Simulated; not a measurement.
**Run report: C₄H₁₀O₂Sn, single-point calculation**

System: C₄H₁₀O₂Sn (SnHMe2(OAc)).
Method: RKS PBE0-D4/def2-TZVP.

The geometry comes from this level: PBE-D4/def2-SVP. Figures and captions count atoms from 1; the log counts them from 0 in places.

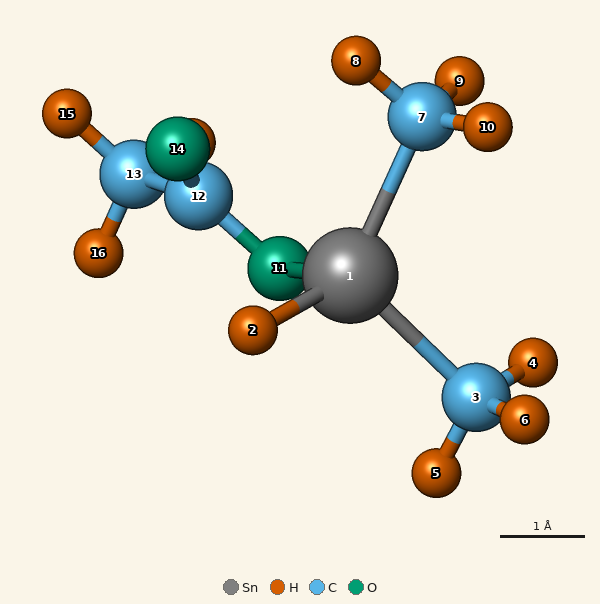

Figure 1. The structure (ball-and-stick view, seen at a tilt; atoms are numbered from 1 in the order of the input). Sticks mark near contacts.

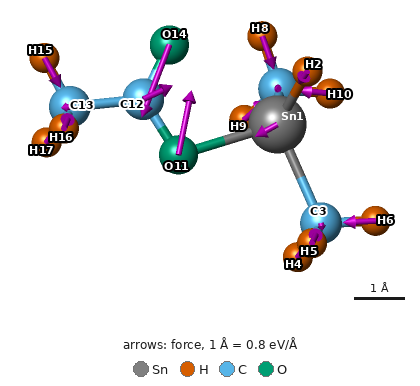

Figure 2. Forces on the atoms as pink arrows (ball-and-stick view, seen at a tilt; atoms are numbered from 1 in the order of the input). The largest act on O14 (1.28 eV/Å); O11 (1.08 eV/Å); H8 (0.57 eV/Å); H9, H10 (0.56 eV/Å), among others. The geometry is not a stationary point of this energy.

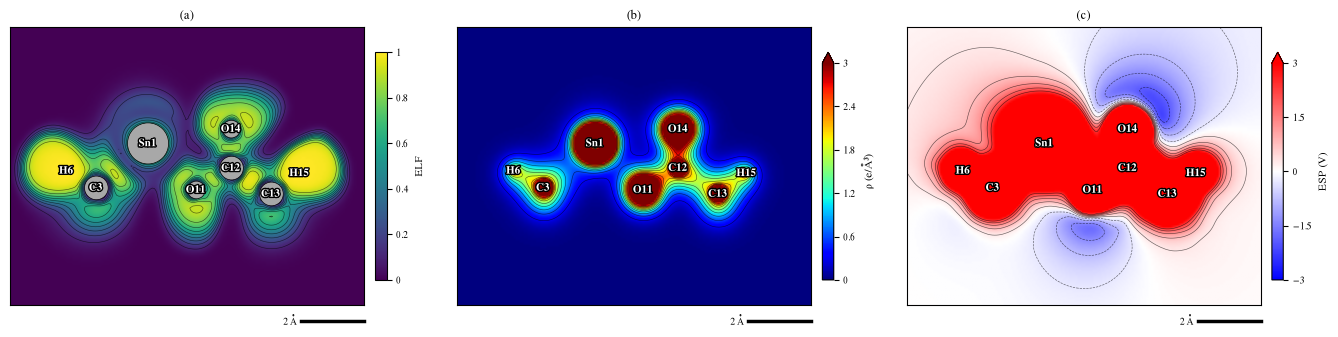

Figure 3. (a) electron localisation function; (b) total electron density; (c) electrostatic potential on the plane of atoms O11, C12 and C13. Grey discs, where drawn, cover atomic cores. The section cuts through Sn, C, H and O sites. Sn–O (2.13 Å): ρ is about 0.58 e/Å³ halfway; the ELF peaks at about 0.90 in the valence shell of O, 0.6 Å from its nucleus, and drops to about 0.15 between the two atoms. C–Sn (2.17 Å): ρ is about 0.69 e/Å³ halfway; the ELF peaks at about 0.90 in the valence shell of C, 0.7 Å from its nucleus, and drops to about 0.20 between the two atoms.

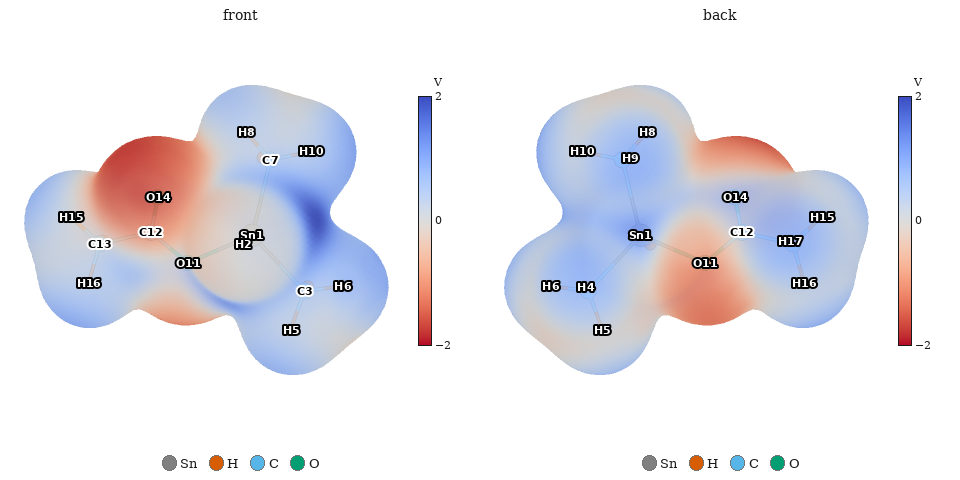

Figure 4. The molecular electrostatic potential painted on the density surface at 0.002 e/bohr³, seen face on and from behind; red is negative and blue positive.

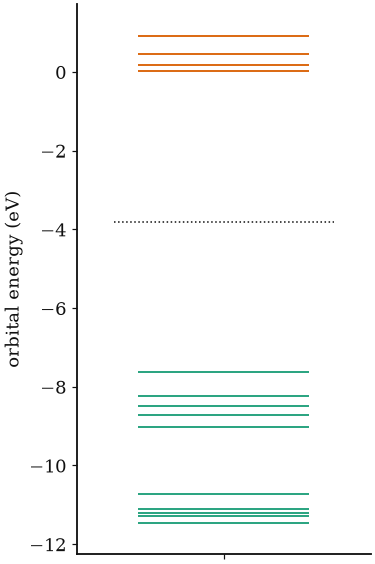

Figure 5. Orbital energies near the frontier; the dotted line parts filled from empty levels, and levels within 0.02 eV of each other stand side by side. Highest filled −7.63 eV, lowest empty 0.01 eV, 7.64 eV apart.

The input and output of the run follow.

Input file:
```yaml
crystal:
  periodic: [false, false, false]
  atoms:
    - {symbol: Sn, position_ang: [0.742587, 0.710429, 0.589887]}
    - {symbol: H, position_ang: [0.841174, 0.606512, 2.313421]}
    - {symbol: C, position_ang: [2.706996, 0.559396, -0.315754]}
    - {symbol: H, position_ang: [2.606960, 0.541749, -1.417867]}
    - {symbol: H, position_ang: [3.203046, -0.371980, 0.017509]}
    - {symbol: H, position_ang: [3.328790, 1.427361, -0.020896]}
    - {symbol: C, position_ang: [-0.406090, 2.331822, -0.252639]}
    - {symbol: H, position_ang: [-1.342591, 2.449856, 0.322035]}
    - {symbol: H, position_ang: [-0.648689, 2.078565, -1.303310]}
    - {symbol: H, position_ang: [0.184638, 3.268685, -0.232964]}
    - {symbol: O, position_ang: [0.027084, -1.147322, -0.175756]}
    - {symbol: C, position_ang: [-1.203149, -1.234820, 0.287435]}
    - {symbol: C, position_ang: [-1.956992, -2.481042, -0.119482]}
    - {symbol: O, position_ang: [-1.692484, -0.348197, 1.003155]}
    - {symbol: H, position_ang: [-2.968452, -2.480531, 0.322067]}
    - {symbol: H, position_ang: [-1.398021, -3.380024, 0.207721]}
    - {symbol: H, position_ang: [-2.024799, -2.530458, -1.224562]}
basis:
  gaussian: {orbitals: def2-TZVP, initial_orbitals: start.molden}
hamiltonian: {xc: pbe0, dispersion: d4}
scf: {omitted_lower_state_checks: [starts]}
output: {forces: true, orbitals: {seedname: orbitals}}
```

Launched with:
```bash
dft run in.yaml --threads 2 --pin off --events-out ev --progress --plain --max-ram 32768MiB --backend cuda --devices 0, --max-vram 18GiB
```

The program's output:
```
Functional definition: PBE0
  name "PBE0"
  cite "Adamo & Barone, J. Chem. Phys. 110, 6158 (1999) doi:10.1063/1.478522"
  cite "Perdew, Burke & Ernzerhof, Phys. Rev. Lett. 77, 3865 (1996) doi:10.1103/PhysRevLett.77.3865"
  parent pbe
  parameter a = 0.25
  parameter kappa = 0.804
  parameter beta = 0.06672455060314922
  exchange = (1 - a)*pbe_x(kappa = kappa, mu = beta*pi^2/3) + a*exact_x
  correlation = pbe_c(beta = beta)
these checks for a lower state are left out or cut short: starts
1923 factors; their error is unknown
mean field evaluation 1: about -14227.1476 eV, gradient 1.6e2 eV
mean field evaluation 2: about -14231.6136 eV, gradient 4.9e0 eV
mean field evaluation 4: about -14231.7621 eV, gradient 5.3e-1 eV
mean field evaluation 8: about -14231.7625 eV, gradient 1.8e-5 eV
mean field -14231.76246445 eV, -523.0076239336 hartree, gradient 1.8e-5 eV, S^2 0.000000; 0 other end points of the search recorded, 0 dependent functions left out
the calculation of the forces begins
reference -14231.76250650 eV, -523.0076254789 hartree; 36, 36 occupied and 260, 260 virtual orbitals, 1923 factors
Total energy: -14232.08881578 eV, -523.0196171238 hartree
Atom 0 at     0.742587     0.710429     0.589887 Å, force    -0.102447    -0.308326    -0.261154 eV/Å
Atom 1 at     0.841174     0.606512     2.313421 Å, force    -0.036203     0.003151    -0.335780 eV/Å
Atom 2 at     2.706996     0.559396    -0.315754 Å, force     0.101730    -0.029341    -0.062456 eV/Å
Atom 3 at     2.606960     0.541749    -1.417867 Å, force     0.054487     0.012159     0.542009 eV/Å
Atom 4 at     3.203046    -0.371980     0.017509 Å, force    -0.245884     0.462169    -0.161046 eV/Å
Atom 5 at     3.328790     1.427361    -0.020896 Å, force    -0.297987    -0.421093    -0.145874 eV/Å
Atom 6 at    -0.406090     2.331822    -0.252639 Å, force    -0.073733     0.026694    -0.064871 eV/Å
Atom 7 at    -1.342591     2.449856     0.322035 Å, force     0.490630    -0.050062    -0.288133 eV/Å
Atom 8 at    -0.648689     2.078565    -1.303310 Å, force     0.120775     0.138402     0.527401 eV/Å
Atom 9 at     0.184638     3.268685    -0.232964 Å, force    -0.299873    -0.470884    -0.003269 eV/Å
Atom 10 at     0.027084    -1.147322    -0.175756 Å, force    -0.638983     0.615818     0.618732 eV/Å
Atom 11 at    -1.203149    -1.234820     0.287435 Å, force     0.119513     0.476100     0.227935 eV/Å
Atom 12 at    -1.956992    -2.481042    -0.119482 Å, force    -0.072226    -0.122021    -0.043924 eV/Å
Atom 13 at    -1.692484    -0.348197     1.003155 Å, force     0.593881    -0.860369    -0.739143 eV/Å
Atom 14 at    -2.968452    -2.480531     0.322067 Å, force     0.504827     0.008724    -0.215270 eV/Å
Atom 15 at    -1.398021    -3.380024     0.207721 Å, force    -0.255401     0.459174    -0.131631 eV/Å
Atom 16 at    -2.024799    -2.530458    -1.224562 Å, force     0.036893     0.059704     0.536477 eV/Å
Dipole moment:     0.222881     0.084821    -0.205055 e Å
Checks for a lower state left out: starts
```

Results in brief:

```csv
quantity,value
outcome,converged
total energy,−14232.0888 eV
mean-field energy,−14231.7625 eV
dispersion energy,−0.3263 eV
SCF solution under orbital rotations,stable
HOMO,−7.63 eV
LUMO,0.01 eV
largest force (length of the vector),1.280 eV/Å
dipole moment,1.51 D
hardware,"2 CPU threads and a GPU, shared host"
wall time,7 s (CPU time 7.7 s)
peak memory,0.91 GiB
```

Hardware used: one NVIDIA H100 GPU, with 2 threads of AMD EPYC 7R13. The machine and GPU were shared, and the program was a development build.
